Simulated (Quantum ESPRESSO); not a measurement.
# Grüneisen parameters and expansion of AlAs (F-43m), part 5 of 8

Wanted: mode Grüneisen parameters of AlAs and a free-energy fit over volumes.

What experiment has found for this phase:
- heat capacity C_P per formula unit 45.8 J/mol/K and bulk modulus 77 GPa near room temperature (given in “High-Throughput Prediction of Finite-Temperature Properties using the Quasi-Harmonic Approximation”, 2016, arXiv:1603.06924)

Quantum ESPRESSO 7.5; DFT LDA, scalar-relativistic, plane waves, GBRV ultrasoft pseudopotentials.

So far. Step 4 (Ground state at this cell): On a basis chosen for the relaxed cell the pressure is -0.018 GPa, small enough for phonons. Step 5 (Born charges and dielectric tensor): The Born charges sum to zero within 0.083 e; the rest is removed before use. Acoustic frequencies in this log differ from zero by the error of the sum rule, which ph.x does not impose.

## Step 6: Forces on a displaced cell

System of this step: AlAs. The cell holds 54 atoms: 27 Al and 27 As. Its edges and angles: a = 11.957 Å, b = 11.957 Å, c = 11.957 Å, α = 60.0°, β = 60.0°, γ = 60.0°. It derives from AlAs, repeated 3×3×3.

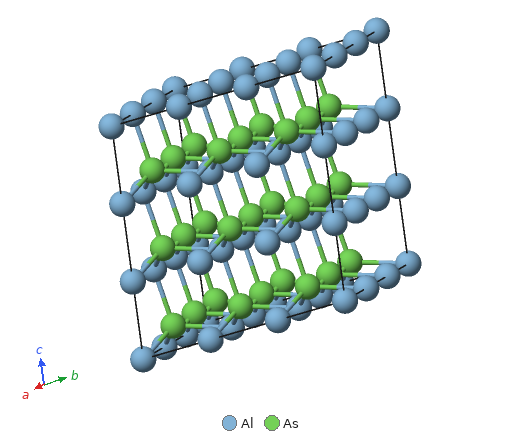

The cell of this step (aluminium light blue, arsenic green). Bonds to atoms that aren't drawn are left out. Some periodic images of atoms are drawn too.

File disp-00001.in:

```
&control
   calculation = 'scf'
   prefix = 'x'
   outdir = './tmp'
   pseudo_dir = './pseudo'
   tprnfor = .true.
   disk_io = 'none'
/
&system
   ibrav = 0
   nat = 54
   ntyp = 2
   ecutwfc = 40.0
   ecutrho = 240.0
   occupations = 'fixed'
   nbnd = 110
/
&electrons
   conv_thr = 1.0d-11
   mixing_beta = 0.7
   electron_maxstep = 100
/
ATOMIC_SPECIES
 Al     26.9815  Al.upf
 As     74.9216  As.upf
CELL_PARAMETERS angstrom
     0.000000000    8.454570441    8.454570441
     8.454570441    0.000000000    8.454570441
     8.454570441    8.454570441    0.000000000
ATOMIC_POSITIONS crystal
 Al     0.001672721   0.000000000   0.000000000
 Al     0.333333333   0.000000000   0.000000000
 Al     0.666666667   0.000000000   0.000000000
 Al     0.000000000   0.333333333   0.000000000
 Al     0.333333333   0.333333333   0.000000000
 Al     0.666666667   0.333333333   0.000000000
 Al     0.000000000   0.666666667   0.000000000
 Al     0.333333333   0.666666667   0.000000000
 Al     0.666666667   0.666666667   0.000000000
 Al     0.000000000   0.000000000   0.333333333
 Al     0.333333333   0.000000000   0.333333333
 Al     0.666666667   0.000000000   0.333333333
 Al     0.000000000   0.333333333   0.333333333
 Al     0.333333333   0.333333333   0.333333333
 Al     0.666666667   0.333333333   0.333333333
 Al     0.000000000   0.666666667   0.333333333
 Al     0.333333333   0.666666667   0.333333333
 Al     0.666666667   0.666666667   0.333333333
 Al     0.000000000   0.000000000   0.666666667
 Al     0.333333333   0.000000000   0.666666667
 Al     0.666666667   0.000000000   0.666666667
 Al     0.000000000   0.333333333   0.666666667
 Al     0.333333333   0.333333333   0.666666667
 Al     0.666666667   0.333333333   0.666666667
 Al     0.000000000   0.666666667   0.666666667
 Al     0.333333333   0.666666667   0.666666667
 Al     0.666666667   0.666666667   0.666666667
 As     0.083333333   0.083333333   0.083333333
 As     0.416666667   0.083333333   0.083333333
 As     0.750000000   0.083333333   0.083333333
 As     0.083333333   0.416666667   0.083333333
 As     0.416666667   0.416666667   0.083333333
 As     0.750000000   0.416666667   0.083333333
 As     0.083333333   0.750000000   0.083333333
 As     0.416666667   0.750000000   0.083333333
 As     0.750000000   0.750000000   0.083333333
 As     0.083333333   0.083333333   0.416666667
 As     0.416666667   0.083333333   0.416666667
 As     0.750000000   0.083333333   0.416666667
 As     0.083333333   0.416666667   0.416666667
 As     0.416666667   0.416666667   0.416666667
 As     0.750000000   0.416666667   0.416666667
 As     0.083333333   0.750000000   0.416666667
 As     0.416666667   0.750000000   0.416666667
 As     0.750000000   0.750000000   0.416666667
 As     0.083333333   0.083333333   0.750000000
 As     0.416666667   0.083333333   0.750000000
 As     0.750000000   0.083333333   0.750000000
 As     0.083333333   0.416666667   0.750000000
 As     0.416666667   0.416666667   0.750000000
 As     0.750000000   0.416666667   0.750000000
 As     0.083333333   0.750000000   0.750000000
 As     0.416666667   0.750000000   0.750000000
 As     0.750000000   0.750000000   0.750000000
K_POINTS automatic
 2 2 2 0 0 0
```

Command:

```bash
$ OMP_NUM_THREADS=1 mpirun -n 4 pw.x -nk 4 -in disp-00001.in > disp-00001.out
```

The program printed:

```text
[banner, memory and clock lines left out]
Program PWSCF v.7.5

     Message from routine setup:
     using ibrav=0 with symmetry is DISCOURAGED, use correct ibrav instead

     G-vector sticks info

     bravais-lattice index     =            0
     lattice parameter (alat)  =      22.5946  a.u.
     unit-cell volume          =    8156.4511 (a.u.)^3
     number of atoms/cell      =           54
     number of atomic types    =            2
     number of electrons       =       216.00
     number of Kohn-Sham states=          110
     kinetic-energy cutoff     =      40.0000  Ry
     charge density cutoff     =     240.0000  Ry
     scf convergence threshold =      1.0E-11
     mixing beta               =       0.7000
     number of iterations used =            8  plain     mixing
     Exchange-correlation= SLA  PZ   NOGX NOGC
                           (   1   1   0   0   0   0   0)

     celldm(1)=  22.594639  celldm(2)=   0.000000  celldm(3)=   0.000000
     celldm(4)=   0.000000  celldm(5)=   0.000000  celldm(6)=   0.000000

     crystal axes: (cart. coord. in units of alat)
               a(1) = (   0.000000   0.707107   0.707107 )
               a(2) = (   0.707107   0.000000   0.707107 )
               a(3) = (   0.707107   0.707107   0.000000 )

     reciprocal axes: (cart. coord. in units 2 pi/alat)
               b(1) = ( -0.707107  0.707107  0.707107 )
               b(2) = (  0.707107 -0.707107  0.707107 )
               b(3) = (  0.707107  0.707107 -0.707107 )

     PseudoPot. # 1 for Al read from file:
     ./pseudo/Al.upf
     Pseudo is Ultrasoft + core correction, Zval =  3.0
     Using radial grid of  893 points,  3 beta functions with:
                l(1) =   0
                l(2) =   1
                l(3) =   2
     Q(r) pseudized with  8 coefficients,  rinner =    0.900   0.900   0.900
                                                       0.900   0.900

     PseudoPot. # 2 for As read from file:
     ./pseudo/As.upf
     Pseudo is Ultrasoft + core correction, Zval =  5.0
     Using radial grid of  875 points,  6 beta functions with:
                l(1) =   0
                l(2) =   0
                l(3) =   1
                l(4) =   1
                l(5) =   2
                l(6) =   2
     Q(r) pseudized with  8 coefficients,  rinner =    1.300   1.300   1.300
                                                       1.300   1.300

     atomic species   valence    mass     pseudopotential
     Al                3.00    26.98150     Al( 1.00)
     As                5.00    74.92160     As( 1.00)

      2 Sym. Ops. (no inversion) found

   Cartesian axes

     site n.     atom                  positions (alat units)
         1        Al     tau(   1) = (   0.0000000   0.0011828   0.0011828  )
         2        Al     tau(   2) = (   0.0000000   0.2357023   0.2357023  )
         3        Al     tau(   3) = (   0.0000000   0.4714045   0.4714045  )
         4        Al     tau(   4) = (   0.2357023   0.0000000   0.2357023  )
         5        Al     tau(   5) = (   0.2357023   0.2357023   0.4714045  )
         6        Al     tau(   6) = (   0.2357023   0.4714045   0.7071068  )
         7        Al     tau(   7) = (   0.4714045   0.0000000   0.4714045  )
         8        Al     tau(   8) = (   0.4714045   0.2357023   0.7071068  )
         9        Al     tau(   9) = (   0.4714045   0.4714045   0.9428090  )
        10        Al     tau(  10) = (   0.2357023   0.2357023   0.0000000  )
        11        Al     tau(  11) = (   0.2357023   0.4714045   0.2357023  )
        12        Al     tau(  12) = (   0.2357023   0.7071068   0.4714045  )
        13        Al     tau(  13) = (   0.4714045   0.2357023   0.2357023  )
        14        Al     tau(  14) = (   0.4714045   0.4714045   0.4714045  )
        15        Al     tau(  15) = (   0.4714045   0.7071068   0.7071068  )
        16        Al     tau(  16) = (   0.7071068   0.2357023   0.4714045  )
[...]
20        Al     tau(  20) = (   0.4714045   0.7071068   0.2357023  )
        21        Al     tau(  21) = (   0.4714045   0.9428090   0.4714045  )
        22        Al     tau(  22) = (   0.7071068   0.4714045   0.2357023  )
        23        Al     tau(  23) = (   0.7071068   0.7071068   0.4714045  )
        24        Al     tau(  24) = (   0.7071068   0.9428090   0.7071068  )
        25        Al     tau(  25) = (   0.9428090   0.4714045   0.4714045  )
        26        Al     tau(  26) = (   0.9428090   0.7071068   0.7071068  )
        27        Al     tau(  27) = (   0.9428090   0.9428090   0.9428090  )
        28        As     tau(  28) = (   0.1178511   0.1178511   0.1178511  )
        29        As     tau(  29) = (   0.1178511   0.3535534   0.3535534  )
        30        As     tau(  30) = (   0.1178511   0.5892557   0.5892557  )
        31        As     tau(  31) = (   0.3535534   0.1178511   0.3535534  )
        32        As     tau(  32) = (   0.3535534   0.3535534   0.5892557  )
        33        As     tau(  33) = (   0.3535534   0.5892557   0.8249579  )
        34        As     tau(  34) = (   0.5892557   0.1178511   0.5892557  )
        35        As     tau(  35) = (   0.5892557   0.3535534   0.8249579  )
        36        As     tau(  36) = (   0.5892557   0.5892557   1.0606602  )
        37        As     tau(  37) = (   0.3535534   0.3535534   0.1178511  )
        38        As     tau(  38) = (   0.3535534   0.5892557   0.3535534  )
        39        As     tau(  39) = (   0.3535534   0.8249579   0.5892557  )
        40        As     tau(  40) = (   0.5892557   0.3535534   0.3535534  )
        41        As     tau(  41) = (   0.5892557   0.5892557   0.5892557  )
        42        As     tau(  42) = (   0.5892557   0.8249579   0.8249579  )
        43        As     tau(  43) = (   0.8249579   0.3535534   0.5892557  )
[...]
47        As     tau(  47) = (   0.5892557   0.8249579   0.3535534  )
        48        As     tau(  48) = (   0.5892557   1.0606602   0.5892557  )
        49        As     tau(  49) = (   0.8249579   0.5892557   0.3535534  )
        50        As     tau(  50) = (   0.8249579   0.8249579   0.5892557  )
        51        As     tau(  51) = (   0.8249579   1.0606602   0.8249579  )
        52        As     tau(  52) = (   1.0606602   0.5892557   0.5892557  )
        53        As     tau(  53) = (   1.0606602   0.8249579   0.8249579  )
        54        As     tau(  54) = (   1.0606602   1.0606602   1.0606602  )

     number of k points=     6
                       cart. coord. in units 2pi/alat
        k(    1) = (   0.0000000   0.0000000   0.0000000), wk =   0.2500000
[...]
total energy              =   -1255.97052934 Ry
     estimated scf accuracy    <       0.00003147 Ry

     iteration #  8     ecut=    40.00 Ry     beta= 0.70
     Davidson diagonalization with overlap
     ethr =  1.46E-08,  avg # of iterations =  5.0

     total energy              =   -1255.97054512 Ry
     estimated scf accuracy    <       0.00000859 Ry

     iteration #  9     ecut=    40.00 Ry     beta= 0.70
     Davidson diagonalization with overlap
     ethr =  3.97E-09,  avg # of iterations =  4.0

     total energy              =   -1255.97054674 Ry
     estimated scf accuracy    <       0.00000829 Ry

     iteration # 10     ecut=    40.00 Ry     beta= 0.70
     Davidson diagonalization with overlap
     ethr =  3.84E-09,  avg # of iterations =  1.0

     total energy              =   -1255.97054248 Ry
     estimated scf accuracy    <       0.00000785 Ry

     iteration # 11     ecut=    40.00 Ry     beta= 0.70
     Davidson diagonalization with overlap
     ethr =  3.64E-09,  avg # of iterations =  2.0

     total energy              =   -1255.97054383 Ry
     estimated scf accuracy    <       0.00000029 Ry

     iteration # 12     ecut=    40.00 Ry     beta= 0.70
     Davidson diagonalization with overlap
     ethr =  1.34E-10,  avg # of iterations =  5.0

     total energy              =   -1255.97054403 Ry
     estimated scf accuracy    <       0.00000013 Ry

     iteration # 13     ecut=    40.00 Ry     beta= 0.70
     Davidson diagonalization with overlap
     ethr =  6.05E-11,  avg # of iterations =  2.0

     total energy              =   -1255.97054401 Ry
     estimated scf accuracy    <       0.00000007 Ry

     iteration # 14     ecut=    40.00 Ry     beta= 0.70
     Davidson diagonalization with overlap
     ethr =  3.12E-11,  avg # of iterations =  2.0

     total energy              =   -1255.97054402 Ry
     estimated scf accuracy    <          1.4E-09 Ry

     iteration # 15     ecut=    40.00 Ry     beta= 0.70
     Davidson diagonalization with overlap
     ethr =  6.61E-13,  avg # of iterations =  8.5

     total energy              =   -1255.97054402 Ry
     estimated scf accuracy    <          5.9E-10 Ry

     iteration # 16     ecut=    40.00 Ry     beta= 0.70
     Davidson diagonalization with overlap
     ethr =  2.72E-13,  avg # of iterations =  4.0

     total energy              =   -1255.97054402 Ry
     estimated scf accuracy    <          2.1E-10 Ry

     iteration # 17     ecut=    40.00 Ry     beta= 0.70
     Davidson diagonalization with overlap
     ethr =  1.00E-13,  avg # of iterations =  4.0

     total energy              =   -1255.97054402 Ry
     estimated scf accuracy    <          5.8E-11 Ry

     iteration # 18     ecut=    40.00 Ry     beta= 0.70
     Davidson diagonalization with overlap
     ethr =  1.00E-13,  avg # of iterations =  2.0

     End of self-consistent calculation

          k = 0.0000 0.0000 0.0000 ( 34717 PWs)   bands (ev):

    -7.2546  -6.3002  -6.2929  -6.2917  -6.2917  -6.2917  -6.2916  -6.2905
    -6.2838  -5.9534  -5.9479  -5.9477  -5.9476  -5.9474  -5.9420  -5.4013
    -5.3906  -5.3897  -5.3894  -5.3889  -5.3887  -5.3887  -5.3884  -5.3879
    -5.3876  -5.3867  -5.3756  -0.3880  -0.3850  -0.3838  -0.3821  -0.3817
    -0.3812  -0.3812  -0.3807  -0.3803  -0.3786  -0.3775  -0.3747   0.1669
     0.1694   0.1721   0.1722   0.1722   0.1722   0.1749   0.1773   0.3907
     0.3927   0.3932   0.3932   0.3937   0.3958   1.1284   1.1303   1.1331
     1.1341   1.1344   1.1349   1.1349   1.1353   1.1356   1.1367   1.1397
     1.1413   2.9150   2.9187   2.9188   2.9204   2.9210   2.9211   2.9211
     2.9211   2.9218   2.9233   2.9234   2.9269   3.1782   3.1815   3.1819
     3.1831   3.1838   3.1841   3.1841   3.1845   3.1852   3.1864   3.1869
     3.1903   4.0662   4.0743   4.0749   4.0755   4.0777   4.0779   4.0779
     4.0780   4.0782   4.0782   4.0782   4.0784   4.0807   4.0813   4.0819
     4.0903   4.7554   4.7575   4.7596   6.6340   6.6829

          k =-0.3536-0.3536 0.3536 ( 34844 PWs)   bands (ev):

    -6.9824  -6.9823  -6.3342  -6.3287  -6.3274  -6.3274  -6.3260  -6.3210
    -5.8781  -5.8725  -5.8722  -5.8721  -5.8718  -5.8667  -5.8082  -5.4352
    -5.4287  -5.4277  -5.4277  -5.4267  -5.4223  -5.3916  -5.3885  -5.3882
[...]
4.4836   4.4868   4.4869   4.4904   6.7336   6.7892

          k =-0.7071 0.0000 0.0000 ( 34932 PWs)   bands (ev):

[...]
4.4075   4.4090   4.4091   4.4105   6.0625   6.9365

          k = 0.3536-0.3536-0.3536 ( 34844 PWs)   bands (ev):

[...]
4.4814   4.4852   4.4889   4.4889   6.7324   6.7884

          k =-0.3536-0.3536-0.3536 ( 34844 PWs)   bands (ev):

[...]
4.4848   4.4848   4.4886   4.4925   6.7350   6.7898

          k = 0.0000-0.7071 0.0000 ( 34932 PWs)   bands (ev):

[...]
0.0326   0.0344   0.0352   0.0360   0.0369   0.0377   0.0384   0.0402
     1.3766   1.3788   1.3795   1.3816   1.7389   1.7414   1.7415   1.7440
     1.9561   1.9581   1.9588   1.9604   1.9608   1.9623   1.9627   1.9643
     1.9876   1.9880   1.9885   1.9890   2.5315   2.5330   2.5815   2.5826
     2.5843   2.5849   2.5856   2.5863   2.5880   2.5890   2.7003   2.7009
     3.0206   3.0221   3.0248   3.0257   3.0579   3.0596   3.0614   3.0617
     3.0622   3.0625   3.0646   3.0669   3.4553   3.4599   3.4625   3.4626
     3.4631   3.4632   3.4658   3.4704   3.9474   3.9495   3.9525   3.9547
     4.4051   4.4081   4.4099   4.4131   6.0625   6.9365

     highest occupied, lowest unoccupied level (ev):     4.7596    6.0625

!    total energy              =   -1255.97054402 Ry
     estimated scf accuracy    <          2.3E-12 Ry

     The total energy is the sum of the following terms:
     one-electron contribution =     111.75946780 Ry
     hartree contribution      =      43.92619477 Ry
     xc contribution           =    -955.51420910 Ry
     ewald contribution        =    -456.14199749 Ry

     convergence has been achieved in  18 iterations

     Forces acting on atoms (cartesian axes, Ry/au):

     atom    1 type  1   force =    -0.00020498   -0.00555013   -0.00555013
     atom    2 type  1   force =    -0.00013854    0.00033454    0.00033454
     atom    3 type  1   force =     0.00014290    0.00032934    0.00032934
     atom    4 type  1   force =     0.00024760   -0.00041997    0.00022652
     atom    5 type  1   force =     0.00000002    0.00009389    0.00009356
     atom    6 type  1   force =    -0.00024758    0.00022354   -0.00042151
     atom    7 type  1   force =     0.00010603   -0.00027919    0.00008469
     atom    8 type  1   force =    -0.00010774    0.00008395   -0.00028094
     atom    9 type  1   force =    -0.00000006    0.00009326    0.00009420
     atom   10 type  1   force =     0.00024760    0.00022652   -0.00041997
     atom   11 type  1   force =     0.00000002    0.00009356    0.00009389
     atom   12 type  1   force =    -0.00024758   -0.00042151    0.00022354
     atom   13 type  1   force =     0.00009896   -0.00000501   -0.00000501
     atom   14 type  1   force =    -0.00009909   -0.00000558   -0.00000558
     atom   15 type  1   force =     0.00000044    0.00001231    0.00001231
     atom   16 type  1   force =    -0.00000141   -0.00002306   -0.00002207
[...]
atom   47 type  2   force =     0.00003664   -0.00001781   -0.00004920
     atom   48 type  2   force =    -0.00003632   -0.00004868   -0.00001726
     atom   49 type  2   force =    -0.00002828    0.00004735   -0.00002308
     atom   50 type  2   force =    -0.00000012   -0.00001946   -0.00001949
     atom   51 type  2   force =     0.00002810   -0.00002255    0.00004694
     atom   52 type  2   force =    -0.00002608    0.00001045    0.00001045
     atom   53 type  2   force =     0.00002619    0.00001087    0.00001087
     atom   54 type  2   force =    -0.00000001   -0.00001199   -0.00001199

     Total force =     0.009664     Total SCF correction =     0.000003
     Message from routine punch:
     Nothing written, as per user request (disk_io='none')
```

Run time: 16 min. Hardware: 4 MPI ranks of Arm Neoverse V1, shared host.

This step gave:

```yaml
gap_on_the_k_mesh: 1.303 eV
```

Force (size) by element, in eV/Å:

| element | atoms | mean | spread (r.m.s.) | least | largest |
| --- | --- | --- | --- | --- | --- |
| Al | 27 | 0.013 | 0.037 | 0.000 | 0.202 |
| As | 27 | 0.009 | 0.025 | 0.000 | 0.101 |

The atoms with the largest values:

| atom | x, y, z (Å) | force (eV/Å) |
| --- | --- | --- |
| Al1 | 0.00, 0.01, 0.01 | -0.005, -0.143, -0.143 |
| As28 | 1.41, 1.41, 1.41 | 0.052, 0.061, 0.061 |
| As30 | 1.41, 7.05, 7.05 | -0.048, 0.058, 0.058 |
| Al6 | 2.82, 5.64, 8.45 | -0.006, 0.006, -0.011 |
| Al12 | 2.82, 8.45, 5.64 | -0.006, -0.011, 0.006 |
| Al4 | 2.82, 0.00, 2.82 | 0.006, -0.011, 0.006 |
| Al10 | 2.82, 2.82, 0.00 | 0.006, 0.006, -0.011 |
| As34 | 7.05, 1.41, 7.05 | 0.000, 0.009, 0.009 |

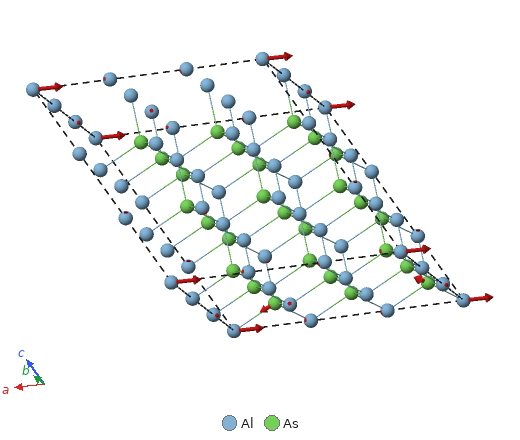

Force as arrows, the longest 0.202 eV/Å. Bonds to atoms that aren't drawn are left out. Some periodic images of atoms are drawn too.

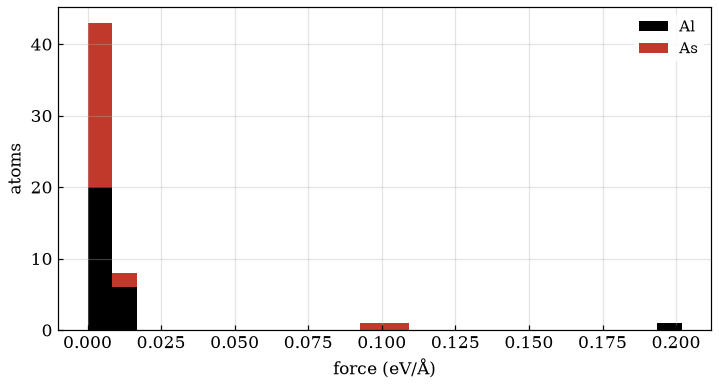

Force as a stacked histogram.

At this level the gap is 1.30 eV on the k-mesh of the self-consistent run, which can miss the band edges.

## Step 7: A displaced supercell

One atom (for the harmonic constants) or a pair of atoms (for the cubic ones) is moved by a few hundredths of an ångström; the forces on all atoms give a column of force constants. The threshold is tight because the forces are small.

disp-00002.in, as its differences from disp-00001.in of step 6:

```diff
@@ -30,3 +30,3 @@
 ATOMIC_POSITIONS crystal
- Al     0.001672721   0.000000000   0.000000000
+ Al     0.000000000   0.000000000   0.000000000
  Al     0.333333333   0.000000000   0.000000000
@@ -57,3 +57,3 @@
  Al     0.666666667   0.666666667   0.666666667
- As     0.083333333   0.083333333   0.083333333
+ As     0.085006054   0.083333333   0.083333333
  As     0.416666667   0.083333333   0.083333333
```

Command:

```bash
$ OMP_NUM_THREADS=1 mpirun -n 4 pw.x -nk 4 -in disp-00002.in > disp-00002.out
```

The program printed:

```text
[banner, memory and clock lines left out]
Program PWSCF v.7.5

     Message from routine setup:
     using ibrav=0 with symmetry is DISCOURAGED, use correct ibrav instead

     G-vector sticks info

     bravais-lattice index     =            0
     lattice parameter (alat)  =      22.5946  a.u.
     unit-cell volume          =    8156.4511 (a.u.)^3
     number of atoms/cell      =           54
     number of atomic types    =            2
     number of electrons       =       216.00
[...]
atom    1 type  1   force =     0.00186165    0.00224316    0.00224316
     atom    2 type  1   force =    -0.00204250    0.00237342    0.00237342
     atom    3 type  1   force =     0.00000125   -0.00010670   -0.00010670
[...]
atom   53 type  2   force =    -0.00000009    0.00000123    0.00000123
     atom   54 type  2   force =    -0.00000735    0.00000020    0.00000020

     Total force =     0.010017     Total SCF correction =     0.000003
     Message from routine punch:
     Nothing written, as per user request (disk_io='none')
[key lines of the parts left out:]
!    total energy              =   -1255.97053442 Ry
convergence has been achieved in  18 iterations
```

Elapsed: 16 min, on 4 MPI ranks; 66 min of CPU time.

(Part 5 of 8 ends here.)

[Logs are printed without paths, hosts, clocks, repeated set-up lines and the standing remarks that a program may print on its own settings, such as how far it seeks lower states.]

[Hosts, paths, dates, database ids (printed as entryN), source tags and the programs' standing remarks are cut or masked in the printed files.]

[A step with changed settings may run another functional than the one named; its input shows which.]

[Of the runs on displaced cells, only some may be shown.]
